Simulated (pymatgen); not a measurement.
# What a change of the lattice constants does to the lines of LiMo₆S₈

LiMo₆S₈ (space group R3̄, No. 148); a = 9.382 Å and c = 10.888 Å (computed by DFT). Kinematic patterns for Mo Kα radiation (0.7107 Å), computed for this cell and for copies with all axes scaled by −1.0 % and +0.5 %.

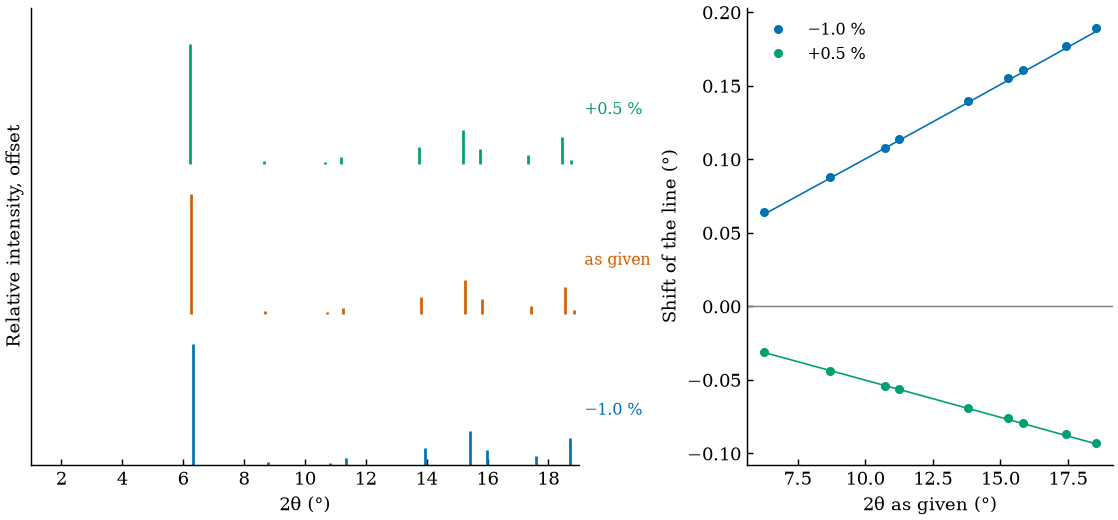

When every axis shrinks by 1.0 %, (101) at 6.26° moves by 0.06° and (43̄1) at 18.53° by 0.19°. Differentiating Bragg's law gives Δ(2θ) = −2 tan θ · Δd/d (the curves on the right), so the same strain shifts lines at high angles most. That's why lattice constants are best taken from them. Whether LiMo₆S₈ takes this structure at room conditions isn't tested here.

Wall times of the underlying runs (pymatgen, X-ray powder pattern, LiMo6S8): 3 runs, 2.2 to 2.8 s each, on 1 thread of Arm Neoverse N1, shared host.
